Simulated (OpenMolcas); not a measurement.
**Ir³⁺ among point charges: CASSCF and CASPT2 levels and susceptibility**

How does a field of 6 point charges split the states of Ir³⁺, and what χT follows?

Method: state-averaged CASSCF and CASPT2, spin-orbit coupling by RASSI with atomic mean-field integrals. Code: OpenMolcas 26.06.

## (1) What is computed

| Item | Value |
| --- | --- |
| Species | Ir³⁺ (iridium, Z = 77, 74 electrons) |
| Basis | ANO-RCC-VDZP [7s6p4d2f], 59 functions |
| Scalar Hamiltonian | DKH2, point nucleus |
| Inactive shells | 1s 2s 2p 3s 3p 3d 4s 4p 4d 4f 5s 5p |
| Active space | 6 electrons in 5 orbitals (5d) |
| Some configurations of this space | 5d6 |
| Orbitals | optimised for each spin and parity, averaged over all roots |

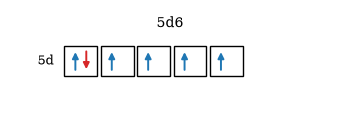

The shells outside the core, filled by Hund's rule for the drawing.

The ion sits among 6 point charges of -1.7 e arranged as an octahedron (Oh), 1.94 Å from the ion.

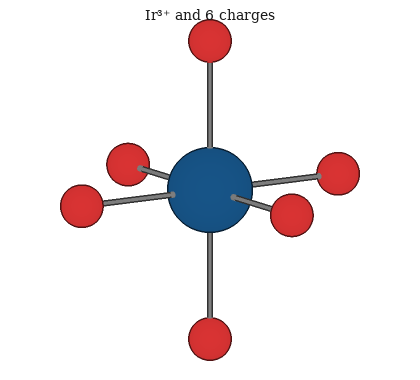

The ion and the point charges (red).

The work runs as a chain of OpenMolcas steps in one folder; each step below is one input file. Labels, J, g values, rates, χT and fits are worked out afterwards by a script from the matrices that RASSI stores. The input lists half of the charges; inversion (Group=XYZ) makes the rest.

## (2) One- and two-electron integrals

Input file a.inp:

```
&GATEWAY
Coord
1

Ir 0.0 0.0 0.0
Basis=ANO-RCC-VDZP
Group=XYZ
NoMove
AngMom=0.0 0.0 0.0
AMFI
XField
3 Angstrom 0
1.940000 0.000000 0.000000 -1.700000
0.000000 1.940000 0.000000 -1.700000
0.000000 0.000000 1.940000 -1.700000
&SEWARD
```

On the command line:

```sh
$ OMP_NUM_THREADS=1 MOLCAS_MEM=1689 MOLCAS_PROJECT=a pymolcas a.inp > a.log
```

The program printed:

```text
Basis set label: IR.ANO-RCC...7S6P4D2F.

      Electronic valence basis set:
      ------------------
      Associated Effective Charge  77.000000 au
      Associated Actual Charge     77.000000 au
      Nuclear Model: Point charge

      Shell  nPrim  nBasis  Cartesian Spherical Contaminant
         s      24       7        X
         p      21       6        X
         d      15       4                 X
         f      11       2                 X
                  Relativistic Douglas-Kroll-Hess integrals:
                    - DKH order of Hamiltonian: 2
                    - DKH order of Properties : 0
                  Atomic mean-field integrals
```

## (3) CASSCF: quintets of even parity, 5 roots

Input file a.inp:

```
&RASSCF
FileOrb=start.orb
Symmetry=1
Spin=5
nActEl=6 0 0
Inactive=15 19
Ras2=5 0
CIRoot=5 5 1
SDav=5
CIMx=300
Iter=120 100
PrWF=0.3
OrbListing=Nothing
MaxOrb=0
>>> COPY $Project.JobIph JOB001
```

start.orb holds the contracted functions of the basis, ordered by shell, or the orbitals of the step before.

The program printed (excerpt; [...] marks lines left out):

```text
[...]
      Number of active orbitals                  5
[...]
      Spin quantum number                      2.0
[...]
      Active orbitals                            5   0
[...]
      Number of CSFs                             5
      Number of root(s) required                 5
[...]
      Convergence after  9 iterations
[...]
      Natural orbitals and occupation numbers for root  1
      sym 1:   1.000000   1.000000   1.000000   2.000000   1.000000
      Natural orbitals and occupation numbers for root  2
      sym 1:   2.000000   1.000000   1.000000   1.000000   1.000000
      Natural orbitals and occupation numbers for root  3
      sym 1:   1.000000   2.000000   1.000000   1.000000   1.000000
::    RASSCF root number  1 Total energy: -17817.15944373
::    RASSCF root number  2 Total energy: -17817.15944373
::    RASSCF root number  3 Total energy: -17817.15944373
::    RASSCF root number  4 Total energy: -17817.09907122
::    RASSCF root number  5 Total energy: -17817.09907122
```

## (4) CASSCF: triplets of even parity, 45 roots

Input file a.inp:

```
&RASSCF
FileOrb=start.orb
Symmetry=1
Spin=3
nActEl=6 0 0
Inactive=15 19
Ras2=5 0
CIRoot=45 45 1
SDav=45
CIMx=300
Iter=120 100
PrWF=0.3
OrbListing=Nothing
MaxOrb=0
>>> COPY $Project.JobIph JOB002
```

On the command line:

```sh
$ OMP_NUM_THREADS=1 MOLCAS_MEM=1689 MOLCAS_PROJECT=a pymolcas a.inp > a.log
```

The program printed (excerpt; [...] marks lines left out):

```text
[...]
      Number of active orbitals                  5
[...]
      Spin quantum number                      1.0
[...]
      Active orbitals                            5   0
[...]
      Number of CSFs                            45
      Number of root(s) required                45
[...]
      Convergence after  7 iterations
[...]
      Natural orbitals and occupation numbers for root  1
      sym 1:   1.766913   1.955640   0.823467   0.239603   1.214376
      Natural orbitals and occupation numbers for root  2
      sym 1:   1.954286   0.972544   0.091768   1.905765   1.075636
      Natural orbitals and occupation numbers for root  3
      sym 1:   1.170091   1.955029   0.193068   0.870468   1.811344
::    RASSCF root number  1 Total energy: -17817.12160911
::    RASSCF root number  2 Total energy: -17817.12160911
::    RASSCF root number  3 Total energy: -17817.12160911
[...]
::    RASSCF root number 27 Total energy: -17817.00496696
::    RASSCF root number 28 Total energy: -17817.00496696
::    RASSCF root number 29 Total energy: -17817.00496696
::    RASSCF root number 30 Total energy: -17817.00383698
```

## (5) Reference wave functions, singlets of even parity, 50 roots

Input file a.inp:

```
&RASSCF
FileOrb=start.orb
Symmetry=1
Spin=1
nActEl=6 0 0
Inactive=15 19
Ras2=5 0
CIRoot=50 50 1
SDav=50
CIMx=300
Iter=120 100
PrWF=0.3
OrbListing=Nothing
MaxOrb=0
>>> COPY $Project.JobIph JOB003
```

On the command line:

```sh
$ OMP_NUM_THREADS=1 MOLCAS_MEM=1689 MOLCAS_PROJECT=a pymolcas a.inp > a.log
```

The program printed (excerpt; [...] marks lines left out):

```text
[...]
      Number of active orbitals                  5
[...]
      Spin quantum number                      0.0
[...]
      Active orbitals                            5   0
[...]
      Number of CSFs                            50
      Number of root(s) required                50
[...]
      Convergence after  7 iterations
[...]
      Natural orbitals and occupation numbers for root  1
      sym 1:   1.967883   1.967883   0.048175   0.048175   1.967883
      Natural orbitals and occupation numbers for root  2
      sym 1:   1.971325   1.008638   0.047438   0.995779   1.976820
      Natural orbitals and occupation numbers for root  3
      sym 1:   1.730663   1.977849   0.760541   0.281727   1.249220
::    RASSCF root number  1 Total energy: -17817.13037010
::    RASSCF root number  2 Total energy: -17817.08610629
::    RASSCF root number  3 Total energy: -17817.08610629
[...]
::    RASSCF root number 27 Total energy: -17816.95670101
::    RASSCF root number 28 Total energy: -17816.95659609
::    RASSCF root number 29 Total energy: -17816.95659609
::    RASSCF root number 30 Total energy: -17816.94538973
```

## (6) State interaction with spin-orbit coupling

Input file a.inp:

```
&RASSI
NrOfJobIphs=3 5 45 50
1 2 3 4 5
1 2 3 4 5 6 7 8 9 10 11 12 13 14 15 16 17 18 19 20 21 22 23 24 25 26 27
28 29 30 31 32 33 34 35 36 37 38 39 40 41 42 43 44 45
1 2 3 4 5 6 7 8 9 10 11 12 13 14 15 16 17 18 19 20 21 22 23 24 25 26 27
28 29 30 31 32 33 34 35 36 37 38 39 40 41 42 43 44 45 46 47 48 49 50
IphNames
JOB001
JOB002
JOB003
EJob
SpinOrbit
DIPRint=1.0
SOCoupling=1000.0
Subsets=2
Property=9
'ANGMOM' 1 'ANGMOM' 2 'ANGMOM' 3 'MLTPL  1' 1 'MLTPL  1' 2 'MLTPL  1' 3
'AMFI' 1 'AMFI' 2 'AMFI' 3
SOProperty=3
'ANGMOM' 1 'ANGMOM' 2 'ANGMOM' 3
```

On the command line:

```sh
$ OMP_NUM_THREADS=1 MOLCAS_MEM=1689 MOLCAS_PROJECT=a pymolcas a.inp > a.log
```

The program printed (excerpt; [...] marks lines left out):

```text
SPIN-FREE ENERGIES:
  (Shifted by EMIN (a.u.) =     -17817.1594437321)
 SF State       Relative EMIN(au)   Rel lowest level(eV)    D:o, cm**(-1)      L_eff
     1             0.0000000000        0.0000000000              0.0000         2.0
     2             0.0000000000        0.0000000000              0.0000         2.0
     3             0.0000000000        0.0000000000              0.0000         2.0
    51             0.0290736361        0.7911339420           6380.9256         4.7
     6             0.0378346268        1.0295326434           8303.7408         3.8
     7             0.0378346268        1.0295326434           8303.7408         3.8
     8             0.0378346268        1.0295326434           8303.7408         3.8
     9             0.0564683526        1.5365821535          12393.3709         4.1
    10             0.0564683526        1.5365821535          12393.3709         4.1
    11             0.0564683526        1.5365821535          12393.3709         4.1
[...]
Eigenvalues of complex Hamiltonian:
   -----------------------------------
  (Shifted by EMIN (a.u.) =     -17817.1594437321)
 SO State       Relative EMIN(au)   Rel lowest level(eV)    D:o, cm**(-1)     J-value
     1            -0.0353573888        0.0000000000              0.0000         3.0
     2            -0.0306456067        0.1282141218           1034.1166         3.1
     3            -0.0306456067        0.1282141219           1034.1166         2.8
     4            -0.0287666493        0.1793431591           1446.5001         3.2
     5            -0.0287666493        0.1793431592           1446.5001         3.0
     6            -0.0287666493        0.1793431592           1446.5001         2.9
     7            -0.0277261672        0.2076561183           1674.8595         3.4
     8            -0.0277261672        0.2076561184           1674.8595         3.4
     9            -0.0277261672        0.2076561184           1674.8595         1.8
    10            -0.0129803725        0.6089096331           4911.1874         2.0
    11            -0.0129803725        0.6089096331           4911.1874         2.1
[...]
```

Time for these steps: 41 s (1 thread of Intel Xeon Platinum 8259CL at 2.50GHz (Skylake/Cascade Lake), shared host).

Spin-free states, with their symmetry labels:

```csv
state,degeneracy,E (cm-1),free-ion L (%)
5T2,3,0,D (100)
1A1,1,6381,G (52)
3T1,3,8304,H (48)
3T2,3,12393,H (40)
5E,2,13250,D (100)
1T1,3,16096,I (60)
3T1,3,18516,H (69)
3T2,3,19997,G (56)
3E,2,21166,G (47)
3T1,3,22044,G (43)
1T2,3,23885,I (73)
3T2,3,25998,F (52)
1E,2,27973,G (73)
3A2,1,28427,F (100)
1A1,1,28766,I (51)
1T2,3,28895,D (38)
3T1,3,31226,H (53)
3E,2,31814,H (59)
1T1,3,32515,G (53)
1A2,1,33300,I (74)
3T2,3,33904,D (40)
3A1,1,34152,G (100)
1T2,3,35631,F (35)
3T1,3,38085,F (33)
```

With spin-orbit coupling:

```
E (cm-1)  Degeneracy  Label  2S+1
     0.0           1     A1     5
    1034           2      E     5
    1447           3     T2     5
    1675           3     T1     5
    4911           3     T2     5
    6201           3     T1     5
    9083           1     A1     5
   12320           2      E     3
   13185           3     T1     3
   14094           3     T2     3
   15535           2      E     3
   17687           1     A1     5
   17776           3     T1     3
   17811           3     T2     3
   18097           1     A2     5
   18998           2      E     3
   19013           3     T1     3
   19432           1     A2     3
   19625           3     T2     3
   21179           3     T1     3
   22484           2      E     3
   22631           3     T2     3
   22711           1     A1     3
   23851           3     T1     3
```

The table of states holds 24 of 43 computed; the rest, higher up, is left out.

Powder χT (cm³ K/mol): 0.00 at 2 K, 0.01 at 5 K, 0.02 at 10 K, 0.05 at 20 K, 0.12 at 50 K, 0.24 at 100 K, 0.36 at 150 K, 0.48 at 200 K, 0.61 at 250 K, 0.75 at 300 K.

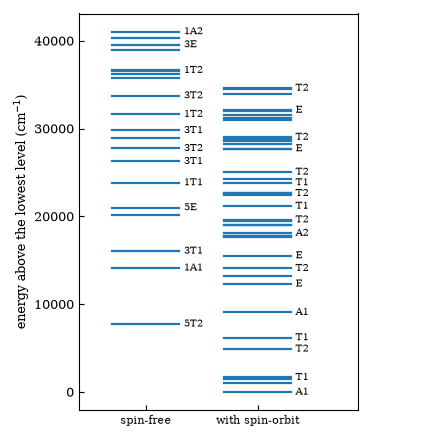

The states in the field without (left) and with (right) spin-orbit coupling.

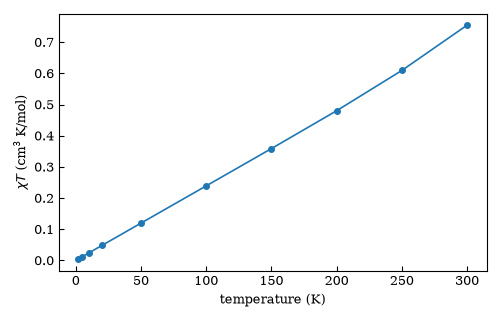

χT against temperature.

## (7) CASPT2: IPEA 0.25, imaginary shift 0.1 (closed shells correlated: 5s 5p)

Input file a.inp:

```
>>> COPY JOB001 $Project.JobIph
&CASPT2
Multistate=5 1 2 3 4 5
NoMult
Frozen=14 16
IPEA=0.25
Imaginary=0.1
MaxIter=60
WThr=0.0 0.3 0.05
PrWF=0.5
NoMix
>>> COPY JOB002 $Project.JobIph
&CASPT2
Multistate=45 1 2 3 4 5 6 7 8 9 10 11 12 13 14 15 16 17 18 19 20 21 22
23 24 25 26 27 28 29 30 31 32 33 34 35 36 37 38 39 40 41 42 43 44 45
NoMult
Frozen=14 16
IPEA=0.25
Imaginary=0.1
MaxIter=60
WThr=0.0 0.3 0.05
PrWF=0.5
NoMix
>>> COPY JOB003 $Project.JobIph
&CASPT2
Multistate=50 1 2 3 4 5 6 7 8 9 10 11 12 13 14 15 16 17 18 19 20 21 22
23 24 25 26 27 28 29 30 31 32 33 34 35 36 37 38 39 40 41 42 43 44 45 46
47 48 49 50
NoMult
Frozen=14 16
IPEA=0.25
Imaginary=0.1
MaxIter=60
WThr=0.0 0.3 0.05
PrWF=0.5
NoMix
```

On the command line:

```sh
$ OMP_NUM_THREADS=1 MOLCAS_MEM=1689 MOLCAS_PROJECT=a pymolcas a.inp > a.log
```

The program printed (excerpt; [...] marks lines left out):

```text
[...]
      Active orbitals                            5   0
[...]
      E2 (Variational):          -0.2164632837
      Total energy:          -17817.3759070159
[...]
::    CASPT2 Root  1     Total energy: -17817.37590702
::    CASPT2 Root  2     Total energy: -17817.37590552
[...]
::    CASPT2 Root 27     Total energy: -17817.18594525
::    CASPT2 Root 28     Total energy: -17817.18476058
::    CASPT2 Root 29     Total energy: -17817.18481780
::    CASPT2 Root 30     Total energy: -17817.17587608
```

This run took 17 s in all on 1 thread of Intel Xeon Platinum 8259CL at 2.50GHz (Skylake/Cascade Lake), shared host.

SS-CASPT2: lowest energy less the reference's lowest, -0.2165 hartree; reference weights 0.936 to 0.954.

States without spin-orbit coupling:

```csv
state,degeneracy,E (cm-1),free-ion L (%)
5T2,3,0,D (100)
1A1,1,4194,G (52)
3T1,3,6696,H (48)
3T2,3,10617,H (40)
1T1,3,14166,I (60)
5E,2,14202,D (100)
3T1,3,17611,H (69)
3T2,3,18797,G (56)
3E,2,19705,G (47)
3T1,3,20150,G (43)
1T2,3,21646,I (73)
3T2,3,23339,F (52)
1E,2,25975,G (73)
1A1,1,26242,I (51)
1T2,3,26278,D (38)
3A2,1,26640,F (100)
1T1,3,30143,G (53)
3T1,3,30714,H (53)
3E,2,31578,H (59)
1A2,1,31643,I (74)
3T2,3,32392,D (40)
1T2,3,32686,F (35)
3A1,1,33314,G (100)
3T1,3,36161,F (33)
```

With spin-orbit coupling:

```
E (cm-1)  Degeneracy  Label  2S+1
       0           1     A1     3
    1620           2      E     5
    2300           3     T2     5
    2340           3     T1     5
    5360           3     T2     5
    7090           3     T1     5
    9250           1     A1     5
   12280           2      E     3
   12910           3     T1     3
   14330           3     T2     3
   15680           2      E     3
   17940           3     T2     3
   18000           3     T1     3
   18560           1     A1     5
   18560           1     A2     3
   18840           2      E     3
   19340           3     T1     3
   19550           3     T2     3
   19730           1     A2     5
   21000           3     T1     3
   22150           1     A1     3
   22390           2      E     3
   22520           3     T2     3
   23860           3     T1     3
```

Powder χT (cm³ K/mol): 0.00 at 2 K, 0.01 at 5 K, 0.02 at 10 K, 0.03 at 20 K, 0.08 at 50 K, 0.16 at 100 K, 0.24 at 150 K, 0.32 at 200 K, 0.40 at 250 K, 0.48 at 300 K.

## (8) The methods side by side

A. CASSCF
B. SS-CASPT2, IPEA 0.25, imaginary shift 0.1 (closed shells correlated: 5s 5p)

```csv
method,ground state,first state of that spin (cm-1),first gap with spin-orbit (cm-1),χT at 300 K
A,5T2,5E 13250,1034.1,0.75
B,5T2,5E 14200,1619.6,0.48
```

## (9) Outcome

| quantity | value |
| --- | --- |
| method | SS-CASPT2, IPEA 0.25, imaginary shift 0.1 (closed shells correlated: 5s 5p) |
| spin-free ground state | 5T2, 3-fold in its orbital part |
| first state of the same spin within the active space | 5E at 14200 cm⁻¹ |
| lowest level | 1-fold A1 |
| next level | 1619.6 cm⁻¹ |
| χT at 300 K | 0.48 cm³ K/mol |
| effective moment at 300 K | 1.96 μB |

Cost by method:

```csv
method,time of its own steps,time with the reference
A. CASSCF,41 s,41 s
"B. SS-CASPT2, IPEA 0.25, imaginary shift 0.1, +5s 5p",17 s,57 s
```

Times are of one thread on a shared host.

In words: The spin-free ground state (5T2) comes to 100 % from free-ion D terms and keeps the highest spin of the shell. χT at 300 K is 0.48, against 3.01 cm³ K/mol for the spin alone, so spin-orbit coupling lowers it. An active space of the d shell alone favours high spin; real ions in strong fields can be low spin. CASPT2 does not keep the components of a term degenerate, and the means are used. The field of point charges can differ much from that of real complexes. With metal d orbitals alone active, the gaps between spin states are rough; where two lie within a few thousand cm-1, their order is open. Point charges carry no covalency, so the field is a model and not that of real ligands.
